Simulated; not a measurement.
**AlHO (singlet): correlated methods under varied settings at distance Al1–O2 = 1.271 Å**

What do other methods and options give for AlHO (singlet) at this geometry, and how long do they take?

Method: the settings change from run to run; program: unnamed code, Gaussian basis.

43 further runs of the same task are left out: 21 for a known fault of the program, 16 that didn't finish, 6 set aside as unsound or not needed.

## 1. The geometry

The geometry derives from a PBE0/def2-TZVP stationary point (not a proven minimum). One bond is set to the value named and the two fragments are kept rigid.

3 atoms, charge 0, spin multiplicity 1.

Atoms are counted from 1 here; the program's logs count them from 0.

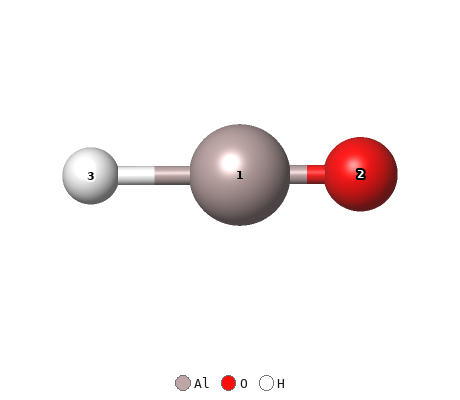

The structure; aluminium light grey, oxygen red, hydrogen white; atoms are numbered from 1 in the order of the file.

Geometry (Å):

```csv
atom,x (Å),y (Å),z (Å)
Al1,0.0000,0.0000,-0.0991
O2,0.0000,0.0000,-1.3701
H3,0.0000,0.0000,1.4692
```

## 2. BCCD on UHF/6-31G

in.yaml reads:

```yaml
crystal:
  periodic: [false, false, false]
  atoms:
    - {symbol: Al, position_ang: [0.000000, 0.000000, -0.099112]}
    - {symbol: O, position_ang: [0.000000, 0.000000, -1.370112]}
    - {symbol: H, position_ang: [0.000000, 0.000000, 1.469223]}
basis:
  gaussian: {orbitals: 6-31G}
magnetization: {spin_polarized: true, initial_magnetization: 0}
correlation: {method: bccd, electrons: valence}
output: {forces: true}
```

Launch:

```bash
$ dft run in.yaml --threads 1 --pin off --events-out ev --progress --plain --max-ram 2393MiB
```

The log of the run, shortened:

```text
Functional definition: HF
  name "HF"
  cite "Fock, Z. Phys. 61, 126 (1930) doi:10.1007/BF01340294"
  parent pbe
[...]
250 factors; integrals over basis functions are off by at most 1.0e-4 eV
[...]
mean field -8627.43376042 eV, -317.0523428108 hartree, gradient 2.6e-6 eV, S^2 0.000000; 2 other end points of the search recorded, 0 dependent functions left out
6 core orbitals not correlated: weight in the atoms' cores, before any rotation towards them, 0.998 or more for the frozen orbitals, at most 0.001 for the correlated occupied ones
reference -8627.43376042 eV, -317.0523428108 hartree; 5, 5 occupied and 13, 13 virtual orbitals, 250 factors
second order -4.57580388 eV of doubles, -0.00000000 eV of singles
cycle   1  -4.23264855 eV  change    3.4e-1 eV  update   1.2e-1
[...]
cycle  13  -4.58966344 eV  change   -7.1e-7 eV  update   6.1e-7
[...]
Total energy: -8632.02342386 eV, -317.2210098314 hartree
Atom 0 at     0.000000     0.000000    -0.099112 Å, force    -0.000000     0.000000    41.921662 eV/Å
Atom 1 at     0.000000     0.000000    -1.370112 Å, force    -0.000000     0.000000   -42.342634 eV/Å
Atom 2 at     0.000000     0.000000     1.469223 Å, force    -0.000000    -0.000000     0.420972 eV/Å
Dipole moment:     0.000000     0.000000     0.866314 e Å
```

Wall time 0.69 s (1 thread of Arm Neoverse V1, shared host).

From the report: ⟨S²⟩ of the determinant 0.000 (pure singlet: 0.00); correlation -4.5897 eV; largest double amplitude 0.05.

## 3. CISDT/6-31G

Edit in.yaml of step 2 so:

```diff
@@ -8,4 +8,3 @@
   gaussian: {orbitals: 6-31G}
-magnetization: {spin_polarized: true, initial_magnetization: 0}
-correlation: {method: bccd, electrons: valence}
-output: {forces: true}
+hamiltonian: {pseudopotentials: {relativity: none}}
+correlation: {active_space: {ras: {orbitals: [5, 0, 13], electrons: 10, max_holes: 3, max_particles: 3}, fixed_orbitals: true}}
```

Same command.

The log of the run:

```text
Functional definition: HF
  name "HF"
  cite "Fock, Z. Phys. 61, 126 (1930) doi:10.1007/BF01340294"
  parent pbe
  exchange = exact_x
  correlation = 0
250 factors; integrals over basis functions are off by at most 1.0e-4 eV
mean field evaluation 1: about -8620.7603 eV, gradient 5.5e1 eV
mean field evaluation 2: about -8620.7878 eV, gradient 5.5e1 eV
mean field evaluation 4: about -8627.3807 eV, gradient 3.0e0 eV
mean field evaluation 8: about -8627.4338 eV, gradient 2.2e-3 eV
mean field -8627.43376042 eV, -317.0523428108 hartree, gradient 9.7e-7 eV, S^2 0.000000; 0 other end points of the search recorded, 0 dependent functions left out
reference -8627.43376042 eV, -317.0523428108 hartree; 11, 11 occupied and 13, 13 virtual orbitals, 250 factors
state -8631.90704785 eV, -317.2167330917 hartree
Total energy: -8631.90704785 eV, -317.2167330917 hartree
```

Run time: 0.9 s. Hardware: 1 thread of Arm Neoverse V1, shared host.

From the report: 29,284 determinants.

## 4. BCCD on UHF/6-31G

Edit in.yaml of step 3 so:

```diff
@@ -8,3 +8,4 @@
   gaussian: {orbitals: 6-31G}
+magnetization: {spin_polarized: true, initial_magnetization: 0}
 hamiltonian: {pseudopotentials: {relativity: none}}
-correlation: {active_space: {ras: {orbitals: [5, 0, 13], electrons: 10, max_holes: 3, max_particles: 3}, fixed_orbitals: true}}
+correlation: {method: bccd, electrons: outside_noble_gas, diis_vectors: 12}
```

The command is unchanged.

The log of the run, shortened:

```text
Functional definition: HF
  name "HF"
  cite "Fock, Z. Phys. 61, 126 (1930) doi:10.1007/BF01340294"
  parent pbe
[...]
250 factors; integrals over basis functions are off by at most 1.0e-4 eV
[...]
mean field -8627.43376042 eV, -317.0523428108 hartree, gradient 2.6e-6 eV, S^2 0.000000; 2 other end points of the search recorded, 0 dependent functions left out
6 core orbitals not correlated: weight in the atoms' cores, before any rotation towards them, 0.998 or more for the frozen orbitals, at most 0.001 for the correlated occupied ones
reference -8627.43376042 eV, -317.0523428108 hartree; 5, 5 occupied and 13, 13 virtual orbitals, 250 factors
second order -4.57580388 eV of doubles, -0.00000000 eV of singles
cycle   1  -4.23264853 eV  change    3.4e-1 eV  update   1.2e-1
[...]
cycle  11  -4.58966206 eV  change   -1.3e-6 eV  update   5.7e-6
Total energy: -8632.02342248 eV, -317.2210097806 hartree
```

Wall time 0.57 s (1 thread of Arm Neoverse V1, shared host).

From the report: ⟨S²⟩ of the determinant 0.000 (pure singlet: 0.00); correlation -4.5897 eV; largest double amplitude 0.05.

## 5. CCSDT(Q) on RHF/6-31G

in.yaml reads:

```yaml
crystal:
  periodic: [false, false, false]
  atoms:
    - {symbol: Al, position_ang: [0.000000, 0.000000, -0.099112]}
    - {symbol: O, position_ang: [0.000000, 0.000000, -1.370112]}
    - {symbol: H, position_ang: [0.000000, 0.000000, 1.469223]}
basis:
  gaussian: {orbitals: 6-31G}
magnetization: {spin_polarized: false}
correlation: {method: ccsdt_q, electrons: valence}
scf: {omitted_lower_state_checks: [cluster_reference]}
```

Launched as before.

The log of the run, shortened:

```text
Functional definition: HF
  name "HF"
  cite "Fock, Z. Phys. 61, 126 (1930) doi:10.1007/BF01340294"
  parent pbe
[...]
442 factors; integrals over basis functions are off by at most 9.6e-8 eV
[...]
mean field -8627.43384993 eV, -317.0523461003 hartree, gradient 1.1e-6 eV, S^2 0.000000; 0 other end points of the search recorded, 0 dependent functions left out
6 core orbitals not correlated: weight in the atoms' cores, before any rotation towards them, 0.998 or more for the frozen orbitals, at most 0.001 for the correlated occupied ones
reference -8627.43384993 eV, -317.0523461003 hartree; 5, 5 occupied and 13, 13 virtual orbitals, 442 factors
second order -4.57586697 eV of doubles, -0.00000000 eV of singles
cycle   1  -4.28978512 eV  change    2.9e-1 eV  update   1.3e-1
[...]
cycle  17  -4.80606856 eV  change    2.9e-7 eV  update   4.9e-7
perturbative correction -0.02313975 eV, -0.0008503702 hartree
Total energy: -8632.26305825 eV, -317.2298162325 hartree
Checks for a lower state left out: cluster_reference
```

Wall time 0.78 s (1 thread of Arm Neoverse V1, shared host).

From the report: correlation -4.8292 eV; T1 0.025; largest double amplitude 0.05.

## 6. CCSD/x2c-TZVPPall

in.yaml reads:

```yaml
crystal:
  periodic: [false, false, false]
  atoms:
    - {symbol: Al, position_ang: [0.000000, 0.000000, -0.099112]}
    - {symbol: O, position_ang: [0.000000, 0.000000, -1.370112]}
    - {symbol: H, position_ang: [0.000000, 0.000000, 1.469223]}
basis:
  gaussian: {orbitals: x2c-TZVPPall}
magnetization: {spin_polarized: false}
hamiltonian: {xc: {name: PBE0}}
correlation: {method: ccsd, electrons: outside_noble_gas}
scf: {lower_state_search: off}
output: {forces: true}
```

The command is unchanged.

The log of the run, shortened:

```text
Functional definition: PBE0
  name "PBE0"
  cite "Adamo & Barone, J. Chem. Phys. 110, 6158 (1999) doi:10.1063/1.478522"
  cite "Perdew, Burke & Ernzerhof, Phys. Rev. Lett. 77, 3865 (1996) doi:10.1103/PhysRevLett.77.3865"
  parent pbe
[...]
528 factors; integrals over basis functions are off by at most 1.8e-3 eV
[...]
mean field -8664.11239432 eV, -318.4002577451 hartree, gradient 7.6e-6 eV, S^2 0.000000; 0 other end points of the search recorded, 0 dependent functions left out
6 core orbitals not correlated: weight in the atoms' cores, before any rotation towards them, 0.998 or more for the frozen orbitals, at most 0.001 for the correlated occupied ones
reference -8644.78767080 eV, -317.6900872544 hartree; 5, 5 occupied and 76, 76 virtual orbitals, 528 factors
second order -8.58564365 eV of doubles, -0.20672896 eV of singles
cycle   1  -8.25710990 eV  change    5.3e-1 eV  update   1.1e-1
[...]
cycle  10  -8.62884481 eV  change    6.9e-6 eV  update   5.0e-6
[...]
Total energy: -8653.41651561 eV, -318.0071914523 hartree
Relativity: scalar
Atom 0 at     0.000000     0.000000    -0.099112 Å, force     0.000000    -0.000000    37.252137 eV/Å
Atom 1 at     0.000000     0.000000    -1.370112 Å, force    -0.000000    -0.000000   -37.288975 eV/Å
Atom 2 at     0.000000     0.000000     1.469223 Å, force    -0.000000     0.000000     0.036838 eV/Å
Dipole moment:    -0.000000     0.000000     0.817225 e Å
Checks for a lower state left out: starts, cluster_reference, orbital_swaps, neighbouring_geometries, increment
```

Wall time 6.5 s (1 thread of Arm Neoverse V1, shared host); peak memory 0.26 GiB.

From the report: correlation -8.6288 eV; T1 0.010; largest double amplitude 0.03. The orbitals are Kohn-Sham ones, so correlation energy and T1 don't compare with those on Hartree-Fock orbitals.

## 7. All runs side by side

Where basis and cores are those of an earlier FCI/6-31G run (-8632.2559 eV), and the state is the same kind, the miss against it is given.

```csv
level,correlated,functions,energy (eV),from FCI (meV),time
BCCD on UHF/6-31G,valence,24,-8632.0234,232.4,0.69 s
CISDT/6-31G,valence,24,-8631.9070,,0.9 s
BCCD on UHF/6-31G,outside noble gas,24,-8632.0234,,0.57 s
CCSDT(Q) on RHF/6-31G,valence,24,-8632.2631,-7.2,0.78 s
CCSD/x2c-TZVPPall (on PBE0 orbitals),outside noble gas,87,-8653.4165,,6.5 s
```

## 8. Summary of results

| quantity | value |
| --- | --- |
| runs | 5 |
| quickest | BCCD on UHF/6-31G, 0.57 s |
| slowest | CCSD/x2c-TZVPPall (on PBE0 orbitals), 6.5 s |

Total energies in different bases, with other cores or another treatment of relativity can't be set against each other. CCSD/x2c-TZVPPall (on PBE0 orbitals) took 11 times as long as BCCD on UHF/6-31G; the jobs differ in more than the method. Among the correlated runs with a miss given, it spans -7 to +232 meV.
